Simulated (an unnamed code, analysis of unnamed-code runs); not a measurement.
# CaZnF4 (I4_1/a): the host for defect calculations

Aim: the runs on the perfect crystal CaZnF4 (I4_1/a) that a defect calculation needs first.

Method: plane-wave PAW DFT, LDA; relaxation of the host's cell and atoms, in the first sound run; inputs show where later runs differ, in the unnamed code.

### 1. The structure

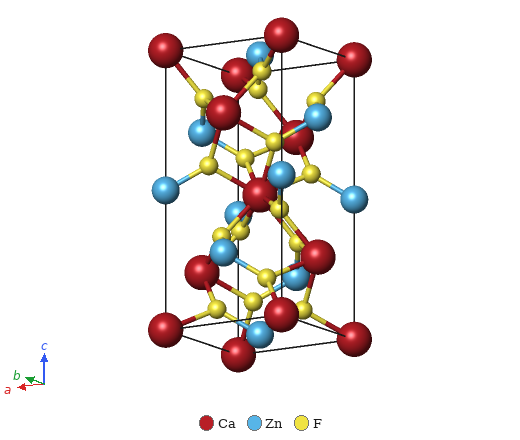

The starting structure, seen from a free direction (calcium red, zinc blue, fluorine yellow). This picture shows the conventional cell, with its axes. Some periodic images of atoms are drawn too.

### 2. Host cell relaxation

Cell and atoms are relaxed together, until forces and stress fall under their thresholds.

Contents of cell/input.yaml:

```yaml
crystal:
  lattice:
    - [-2.6302782, 2.6302782, 5.4988071]
    - [2.6302782, -2.6302782, 5.4988071]
    - [2.6302782, 2.6302782, -5.4988071]
  atoms:
    - { symbol: Ca, position: [0.75, 0.25, 0.5] }
    - { symbol: Ca, position: [0.0, 0.0, 0.0] }
    - { symbol: Zn, position: [0.25, 0.75, 0.5] }
    - { symbol: Zn, position: [0.5, 0.5, 0.0] }
    - { symbol: F, position: [0.33977865, 0.91969419, 0.93869181] }
    - { symbol: F, position: [0.66969419, 0.23100238, 0.07991554] }
    - { symbol: F, position: [0.15108684, 0.58977865, 0.92008446] }
    - { symbol: F, position: [0.98100238, 0.40108684, 0.06130819] }
    - { symbol: F, position: [0.76899762, 0.84891316, 0.43869181] }
    - { symbol: F, position: [0.59891316, 0.66022135, 0.57991554] }
    - { symbol: F, position: [0.08030581, 0.01899762, 0.42008446] }
    - { symbol: F, position: [0.41022135, 0.33030581, 0.56130819] }
basis:
  ecutwfc: 420
  xc_grid: 2
hamiltonian:
  xc: lda
kpoints:
  mp_grid: { grid: [8, 8, 8] }
scf:
  occupations: { method: fixed }
  max_iter: 100
relax:
  f_tol: 0.005
  max_steps: 60
  cell: {}
output:
  forces: true
  stress: true
checkpoint:
  write: "../cell.run"
  compress: false
  write_wavefunctions: false
  write_every: 100000
```

The run is started by

```sh
> dft run input.yaml --threads 4 --pin off --max-ram 7536MiB --backend cpu --events-out ev --progress --plain --runs-dir out
```

Numbers of over 12 decimals in the logs are rounded to 6 here.

The log of the run:

```text
[... repeated set-up lines and file paths are left out, and long positions are rounded to six places ...]
Engine: dft, x86_64-unknown-linux-gnu
Pseudopotentials: kind: paw
Pseudopotential: Ca, paw, valence charge 10, recommended cutoff 420 eV (normal), Ca.paw
Pseudopotential: Zn, paw, valence charge 12, recommended cutoff 420 eV (normal), Zn.paw
Pseudopotential: F, paw, valence charge 7, recommended cutoff 420 eV (normal), F.paw
Functional definition: SPW92
  exchange = slater_x
  correlation = pw_c
Crystal: 12 atoms, lattice volume = 152.171 Å³
Basis set: ecut = 420 eV, 2987 PW (Γ), exchange–correlation on 90×90×90 points (8 copies of the dense FFT grid, shifted against one another)
Bands: 62, of which v1, the nominal top of the filled ones, is band 50 counted from 1 (49 counted from 0)
Symmetry: 8 space group operations
Space group: I41/a (ITA 88), of the structure as read, at distance tolerance 5.3e-5 Å
k-points: 78 of 512
Non-local potential: Ca, projectors of the file, l = 0: 3, l = 1: 2, l = 2: 2
Non-local potential: Zn, projectors of the file, l = 0: 2, l = 1: 2, l = 2: 3, l = 3: 1
Non-local potential: F, projectors of the file, l = 0: 2, l = 1: 2, l = 2: 1
PAW form: soft (Blöchl's): semilocal exchange-correlation on the pseudo side does not see the compensation charge
PAW frozen core: Ca, regenerated for the run's functional, and the local potential with it (the file was generated under x = pbe(κ = 0.804, μ = 0.219515), c = pbe(β = 0.066725))
PAW frozen core: Zn, regenerated for the run's functional, and the local potential with it (the file was generated under x = pbe(κ = 0.804, μ = 0.219515), c = pbe(β = 0.066725))
PAW frozen core: F, regenerated for the run's functional, and the local potential with it (the file was generated under x = pbe(κ = 0.804, μ = 0.219515), c = pbe(β = 0.066725))
PAW one-centre angular grid: Ca, 110 points (default); XC on 64 Gauss nodes
PAW one-centre angular grid: Zn, 590 points (default); XC on 64 Gauss nodes
PAW one-centre angular grid: F, 110 points (default); XC on 64 Gauss nodes
Initial density: superposition of atomic densities (neutral atoms: chi_scale 0, normalization atom), corrected by the library's trained network
Initial wavefunctions: pseudopotential atomic-orbital guess
Functional: x = slater, c = lda
SCF iter   1: F=—  HF=-16403.400038 eV  |F-HF|=—  |Δ(HF+E_count)|=         —  Δρ=2.20e-2  dr2=5.19e-1  ethr=1.77e-3  ⟨swp⟩=5.3  Hψ=16686  notcnv=0  defer=769
preconditioner: auto → Resta (q_TF=auto, 2.544 Å⁻¹)  ε∞=4.4  [insulator: Δε(μ)=4.931 eV  Ē_g=16.061 eV  n_scr=36 (ndim 8)  ℏωp=29.5 eV  f_vac=0.097  ε∞_Penn≈4.4]
SCF iter   2: F=—  HF=-16403.253468 eV  |F-HF|=—  |Δ(HF+E_count)|=   1.47e-1  Δρ=5.24e-3  dr2=1.34e-2  ethr=5.19e-4  ⟨swp⟩=2.2  Hψ=8362  notcnv=0  defer=776
SCF iter   3: F=—  HF=-16403.249962 eV  |F-HF|=—  |Δ(HF+E_count)|=   3.51e-3  Δρ=2.36e-3  dr2=4.85e-3  ethr=1.34e-5  ⟨swp⟩=3.4  Hψ=8081  notcnv=0  defer=546
automatic band count: iteration 3 solves 59 bands in place of 62: the levels show a gap, and the empty bands left out lie too high to hold charge; the band table lists the bands solved (type scf.n_extra_bands for more)
SCF iter   4: F=—  HF=-16403.248951 eV  |F-HF|=—  |Δ(HF+E_count)|=   1.01e-3  Δρ=1.05e-3  dr2=9.66e-4  ethr=4.85e-6  ⟨swp⟩=1.5  Hψ=4394  notcnv=0  defer=546
SCF iter   5: F=—  HF=-16403.248708 eV  |F-HF|=—  |Δ(HF+E_count)|=   2.44e-4  Δρ=2.32e-4  dr2=6.04e-5  ethr=9.66e-7  ⟨swp⟩=2.2  Hψ=7011  notcnv=0  defer=546
SCF iter   6: F=—  HF=-16403.248801 eV  |F-HF|=—  |Δ(HF+E_count)|=   9.37e-5  Δρ=4.41e-5  dr2=3.94e-6  ethr=6.04e-8  ⟨swp⟩=2.0  Hψ=7221  notcnv=0  defer=471
SCF iter   7: F=—  HF=-16403.248803 eV  |F-HF|=—  |Δ(HF+E_count)|=   1.50e-6  Δρ=1.19e-5  dr2=2.52e-7  ethr=3.94e-9  ⟨swp⟩=2.7  Hψ=7585  notcnv=0  defer=477
SCF iter   8: F=-16403.248803 eV  HF=-16403.248803 eV  |F-HF|=2.26e-10  |Δ(HF+E_count)|=   1.39e-7  Δρ=3.35e-6  dr2=1.81e-8  ethr=1.00e-10  ⟨swp⟩=4.0  Hψ=15095  notcnv=0
SCF 1 converged in 8 iterations: F = -16403.248803 eV  dr2 = 1.81e-8
  greatest PAW one-centre occupation: 0.996 electrons in one spin orbital (limit 2), on the Ca atom at site 1 (counted from 0), in its partial waves of l = 0
relax step   1: F+E_penalty+E_count = -16403.24880298 eV  Δ(F+E_penalty+E_count) = +0.000e0 eV  max|allowed force component| = 7.476e-2 eV/Å  Δτ_max = 0.0000 Å  P = -5.615 GPa  Ω = 152.171 Å³  (8 SCF iters, dr2 threshold 1.00e-7 eV, accepted)
[... the SCF cycles and remarks between the steps are left out from here to the last step ...]
relax step   2: F+E_penalty+E_count = -16403.43471871 eV  Δ(F+E_penalty+E_count) = -1.859e-1 eV  max|allowed force component| = 1.181e-1 eV/Å  Δτ_max = 0.0200 Å  P = -1.088 GPa  Ω = 144.791 Å³  energy of the carried Pulay correction = +4.401e-2 eV  (7 SCF iters, dr2 threshold 1.20e-6 eV, accepted)
relax step   3: F+E_penalty+E_count = -16403.45081171 eV  Δ(F+E_penalty+E_count) = -1.609e-2 eV  max|allowed force component| = 1.638e-2 eV/Å  Δτ_max = 0.0114 Å  P = -0.003 GPa  Ω = 143.492 Å³  energy of the carried Pulay correction = +5.198e-2 eV  (5 SCF iters, dr2 threshold 1.20e-6 eV, accepted)
relax step   4: F+E_penalty+E_count = -16403.45079521 eV  Δ(F+E_penalty+E_count) = +1.650e-5 eV  max|allowed force component| = 8.442e-4 eV/Å  Δτ_max = 0.0015 Å  P = +0.002 GPa  Ω = 143.523 Å³  energy of the carried Pulay correction = +5.178e-2 eV  (5 SCF iters, dr2 threshold 3.17e-8 eV, accepted)
relax step   5: F+E_penalty+E_count = -16403.41322281 eV  Δ(F+E_penalty+E_count) = +3.757e-2 eV  max|allowed force component| = 1.108e-3 eV/Å  Δτ_max = 0.0000 Å  P = -0.509 GPa  Ω = 143.523 Å³  stress off target by 5.10e-1 GPa  SCF on the basis re-selected at this cell (its energy is not comparable with the rows above)  (7 SCF iters)
relax step   6: F+E_penalty+E_count = -16403.41914148 eV  Δ(F+E_penalty+E_count) = -5.919e-3 eV  max|allowed force component| = 4.000e-3 eV/Å  Δτ_max = 0.0038 Å  P = +0.048 GPa  Ω = 142.745 Å³  energy of the carried Pulay correction = +4.729e-3 eV  (6 SCF iters, dr2 threshold 6.50e-7 eV, accepted)
relax step   7: F+E_penalty+E_count = -16403.41941897 eV  Δ(F+E_penalty+E_count) = -2.775e-4 eV  max|allowed force component| = 2.481e-3 eV/Å  Δτ_max = 0.0050 Å  P = -0.007 GPa  Ω = 142.705 Å³  energy of the carried Pulay correction = +4.965e-3 eV  (7 SCF iters, dr2 threshold 7.94e-9 eV, accepted)
relax step   8: F+E_penalty+E_count = -16403.41460745 eV  Δ(F+E_penalty+E_count) = +4.812e-3 eV  max|allowed force component| = 2.666e-3 eV/Å  Δτ_max = 0.0000 Å  P = -0.042 GPa  Ω = 142.705 Å³  stress off target by 5.64e-2 GPa  SCF on the basis re-selected at this cell (its energy is not comparable with the rows above)  (5 SCF iters)
relax step   9: F+E_penalty+E_count = -16403.41475819 eV  Δ(F+E_penalty+E_count) = -1.507e-4 eV  max|allowed force component| = 3.870e-4 eV/Å  Δτ_max = 0.0013 Å  P = +0.000 GPa  Ω = 142.683 Å³  energy of the carried Pulay correction = +1.341e-4 eV  (5 SCF iters, dr2 threshold 7.94e-9 eV, accepted)
iter 1 solved again at ethr=4.76e-8 eV; its pass at ethr=3.10e-3 eV (dr2=4.76e-5 eV) is discarded
SCF iter   1: F=—  HF=-16403.414581 eV  |F-HF|=—  |Δ(HF+E_count)|=         —  Δρ=4.82e-6  dr2=1.27e-8  ethr=4.76e-8  ⟨swp⟩=3.2  Hψ=29574  notcnv=0  defer=780
SCF iter   2: F=—  HF=-16403.414632 eV  |F-HF|=—  |Δ(HF+E_count)|=   5.06e-5  Δρ=1.84e-6  dr2=2.34e-9  ethr=1.27e-11  ⟨swp⟩=2.8  Hψ=9005  notcnv=0  defer=778
SCF iter   3: F=—  HF=-16403.414632 eV  |F-HF|=—  |Δ(HF+E_count)|=  7.64e-11  Δρ=9.72e-7  dr2=6.20e-10  ethr=2.34e-12  ⟨swp⟩=2.0  Hψ=6936  notcnv=0  defer=778
SCF iter   4: F=—  HF=-16403.414632 eV  |F-HF|=—  |Δ(HF+E_count)|=  1.96e-10  Δρ=4.37e-7  dr2=1.39e-10  ethr=1.00e-12  ⟨swp⟩=2.0  Hψ=6898  notcnv=0  defer=778
SCF iter   5: F=-16403.414632 eV  HF=-16403.414632 eV  |F-HF|=7.28e-12  |Δ(HF+E_count)|=  7.28e-11  Δρ=1.30e-7  dr2=1.27e-11  ethr=1.00e-12  ⟨swp⟩=4.0  Hψ=15407  notcnv=0
SCF 10 converged in 5 iterations: F = -16403.414632 eV  dr2 = 1.27e-11
relax step  10: F+E_penalty+E_count = -16403.41463186 eV  Δ(F+E_penalty+E_count) = +1.263e-4 eV  max|allowed force component| = 3.795e-4 eV/Å  Δτ_max = 0.0000 Å  P = -0.001 GPa  Ω = 142.683 Å³  stress off target by 1.55e-3 GPa  SCF on the basis re-selected at this cell (its energy is not comparable with the rows above)  (5 SCF iters)
basis re-selected at this cell: Δ(F+E_penalty+E_count) = +1.263e-4 eV, ΔP = -0.001 GPa vs the last step (what re-selecting the basis moved, of the pressure what is left beyond the Pulay correction that the steps carried, after the strain that the cell walked [...]
SCF converged after 5 iterations
Free energy (F): -16403.414632 eV
Harris-Foulkes:  -16403.414632 eV  (|F-HF|=7.28e-12)
Internal energy: -16403.414632 eV  (E = F + TS)
E sigma→0 (E₀):  -16403.414632 eV
Fermi energy:    3.529355 eV
--- Per-component energies (eV) ---
  E_band       = -451.575553
  E_kinetic    = 2466.379049
  E_local      = -9146.365938  (includes V_loc(G=0)·N_el)
  E_nonlocal   = 1992.497320
  E_hartree    = 3491.333631
  E_xc         = -1165.134984
  E_vxc        = -1254.910875  (∫ρ·V_xc dr)
  E_paw        = -6661.986627  (= ΣΔE_a)
  E_vpaw       = -1491.857850  (= ΣTr[D̂ρ^β])
  E_aug_tail   = 0.015411  (compensation charges beyond the density's cutoff)
  E_ewald      = -7384.739123
  E_core_change = 4.586628  (= ΣΔE_core)
  E_smearing   = -0.000000  (= −TS)
  E_closure    = -0.000000  (closes the sum)
  Σ components = -16403.414632   (vs F -16403.414632, Δ=0.00e0)
--- Forces (eV/Å), atoms counted from 1 ---
  atom   1  Ca     0.00000000     0.00000000     0.00000000
  atom   2  Ca     0.00000000     0.00000000     0.00000000
  atom   3  Zn    -0.00000000     0.00000000     0.00000000
  atom   4  Zn     0.00000000     0.00000000     0.00000000
  atom   5  F      0.00032616    -0.00006953    -0.00037945
  atom   6  F      0.00006953     0.00032616    -0.00037945
  atom   7  F     -0.00006953    -0.00032616    -0.00037945
  atom   8  F     -0.00032616     0.00006953    -0.00037945
  atom   9  F      0.00032616    -0.00006953     0.00037945
  atom  10  F      0.00006953     0.00032616     0.00037945
  atom  11  F     -0.00006953    -0.00032616     0.00037945
  atom  12  F     -0.00032616     0.00006953     0.00037945
  max |Σ_I F_I| component: 2.17e-19 eV/Å
--- Stress (GPa, compression-positive) ---
       -0.001547       0.000000       0.000000
       -0.000000      -0.001547      -0.000000
        0.000000      -0.000000       0.001435
  P = ⅓ Tr σ = -0.0006 GPa (-0.006 kbar)
--- Relaxed structure (7 steps of the walk, 7 accepted, 3 SCFs on fresh bases) ---
  F+E_penalty+E_count = -16403.41463186 eV   max|allowed force component| = 3.795e-4 eV/Å   (the final SCF, on the basis selected at the relaxed cell)
  cell:  # Å, volume = 142.6835 Å³
    - [-2.577295, 2.577295, 5.370137]
    - [2.577295, -2.577295, 5.370137]
    - [2.577295, 2.577295, -5.370137]
  atoms:
    - { symbol: Ca, position: [0.750000, 0.250000, 0.500000] }
    - { symbol: Ca, position: [0, 0, -1.4953088903550548e-19] }
    - { symbol: Zn, position: [0.250000, 0.750000, 0.500000] }
    - { symbol: Zn, position: [0.500000, 0.500000, -1.4953088903550945e-19] }
    - { symbol: F, position: [0.342045, 0.916362, 0.941423] }
    - { symbol: F, position: [0.666362, 0.224940, 0.074317] }
    - { symbol: F, position: [0.150623, 0.592045, 0.925683] }
    - { symbol: F, position: [0.974940, 0.400623, 0.058577] }
    - { symbol: F, position: [0.775060, 0.849377, 0.441423] }
    - { symbol: F, position: [0.599377, 0.657955, 0.574317] }
    - { symbol: F, position: [0.083638, 0.025060, 0.425683] }
    - { symbol: F, position: [0.407955, 0.333638, 0.558577] }
```

Run time: 57 s. Hardware: 4 threads of Intel Xeon Platinum 8488C (Sapphire Rapids), shared host; peak memory 1 GiB; 3.7 min of CPU time.

Relaxation path:

```csv
step,energy less that of the first step (eV),largest force component (eV/Å),pressure (GPa),volume (Å³)
1,0.0000,0.0748,-5.61,152.17
2,-0.1859,0.1181,-1.09,144.79
3,-0.2020,0.0164,0.00,143.49
4,-0.2020,0.0008,0.00,143.52
5,-0.1644,0.0011,-0.51,143.52
6,-0.1703,0.0040,0.05,142.74
7,-0.1706,0.0025,-0.01,142.71
8,-0.1658,0.0027,-0.04,142.71
9,-0.1660,0.0004,0.00,142.68
10*,-0.1658,0.0004,0.00,142.68
```

Relaxation steps marked * repeat the geometry before them on a plane-wave basis chosen anew for their cell, so energy and pressure can jump there. The log counts 3 steps on a newly chosen plane-wave basis, not all of them marked here; energy and pressure can jump at such steps.

The run keeps the 8 symmetry operations that it works with, so distortions that break them were not tested.

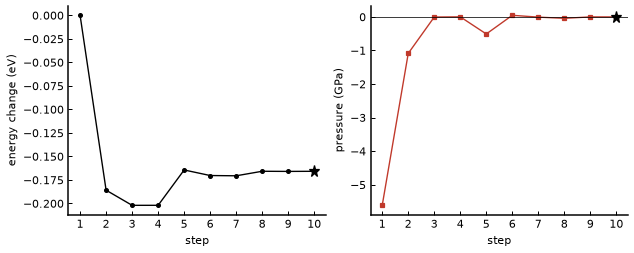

Energy and pressure along the relaxation. Stars mark steps on a basis chosen anew.

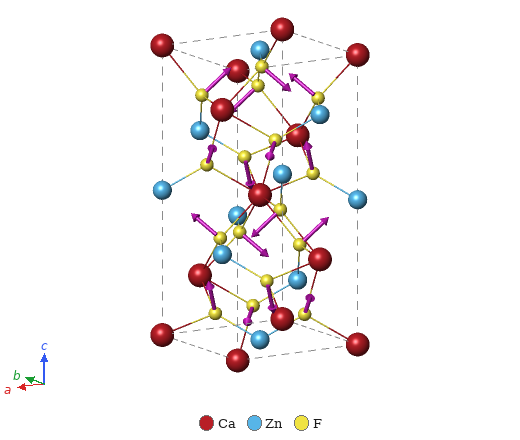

Displacements in the relaxation, exaggerated, measured against the changing cell; the longest in the cell stands for 0.03 Å. Some periodic images of atoms are drawn too.

```csv
"conventional cell, symmetrised",before,after,change
a (Å),5.261,5.155,-2.0 %
b (Å),5.261,5.155,-2.0 %
c (Å),10.998,10.740,-2.3 %
volume (Å³/atom),12.68,11.89,-6.2 %
```

The atoms that moved most (Å, as changes of fractional coordinates times the final cell):

```csv
atom,dx,dy,dz,length
F6,-0.021,-0.007,-0.020,0.031
F8,0.007,-0.021,-0.020,0.031
F12,0.007,-0.021,0.020,0.031
F5,-0.007,0.021,-0.020,0.031
F9,-0.007,0.021,0.020,0.031
F11,0.021,0.007,0.020,0.031
F10,-0.021,-0.007,0.020,0.031
F7,0.021,0.007,-0.020,0.031
```

Numbers from this step:

```
pressure : -5.53e-4 GPa
```

The relaxation ends with a largest force component of 3.8e-4 eV/Å and a pressure of 0.00 GPa.

### 3. Primitive cell on a dense mesh

A dense mesh gives the host's converged energy, against which the supercell's sampling is tested.

This step: plane-wave PAW DFT, LDA; single point of the host's primitive cell on a dense mesh (unnamed code).

Contents of dense/input.yaml:

```yaml
crystal:
  lattice:
    - [-2.5772952655, 2.5772952655, 5.3701372733]
    - [2.5772952655, -2.5772952655, 5.3701372733]
    - [2.5772952655, 2.5772952655, -5.3701372733]
  atoms:
    - { symbol: Ca, position: [0.75, 0.25, 0.5] }
    - { symbol: Ca, position: [0.0, 0.0, 0.0] }
    - { symbol: Zn, position: [0.25, 0.75, 0.5] }
    - { symbol: Zn, position: [0.5, 0.5, 0.0] }
    - { symbol: F, position: [0.34204535, 0.9163621294, 0.9414226159] }
    - { symbol: F, position: [0.6663621294, 0.2249395136, 0.0743167795] }
    - { symbol: F, position: [0.1506227341, 0.59204535, 0.9256832205] }
    - { symbol: F, position: [0.9749395136, 0.4006227341, 0.0585773841] }
    - { symbol: F, position: [0.7750604864, 0.8493772659, 0.4414226159] }
    - { symbol: F, position: [0.5993772659, 0.65795465, 0.5743167795] }
    - { symbol: F, position: [0.0836378706, 0.0250604864, 0.4256832205] }
    - { symbol: F, position: [0.40795465, 0.3336378706, 0.5585773841] }
basis:
  ecutwfc: 420
  xc_grid: 2
hamiltonian:
  xc: lda
kpoints:
  mp_grid: { grid: [8, 8, 8] }
scf:
  occupations: { method: fermi_dirac, width: 0.01 }
  max_iter: 80
```

The log of the run:

```text
[...]
Crystal: 12 atoms, lattice volume = 142.683 Å³
Basis set: ecut = 420 eV, 2793 PW (Γ), exchange–correlation on 90×90×90 points (8 copies of the dense FFT grid, shifted against one another)
Bands: 62, of which v1, the nominal top of the filled ones, is band 50 counted from 1 (49 counted from 0)
Symmetry: 8 space group operations
[...]
k-points: 78 of 512
[...]
SCF iter   1: F=—  HF=-16403.560401 eV  |F-HF|=—  |Δ(HF+E_count)|=         —  Δρ=2.23e-2  dr2=4.91e-1  ethr=1.77e-3  ⟨swp⟩=7.9  Hψ=22299  notcnv=0  defer=62
[...]
SCF iter   8: F=-16403.414632 eV  HF=-16403.414632 eV  |F-HF|=3.69e-9  |Δ(HF+E_count)|=   1.34e-7  Δρ=2.42e-6  dr2=1.17e-8  ethr=1.43e-10  ⟨swp⟩=2.0  Hψ=8814  notcnv=0
SCF 1 converged in 8 iterations: F = -16403.414632 eV  dr2 = 1.17e-8
[...]
SCF converged after 8 iterations
Free energy (F): -16403.414632 eV
[...]
Internal energy: -16403.414632 eV  (E = F + TS)
E sigma→0 (E₀):  -16403.414632 eV
Fermi energy:    6.222079 eV
[...]
```

It took 5.6 s on 4 threads; peak memory 0.95 GiB.

[end of part 1 of 3]

[Logs are printed without paths, hosts, clocks, repeated set-up lines and the standing remarks that a program may print on its own settings, such as how far it seeks lower states.]

[Hosts, paths, dates, database ids (printed as entryN), source tags and the programs' standing remarks are cut or masked in the printed files.]

[Runs of the host that timed out are not shown.]

[For some hosts the program warned that the k-mesh of the response run may be too coarse for force constants and the static dielectric constant; such warnings are not always shown.]
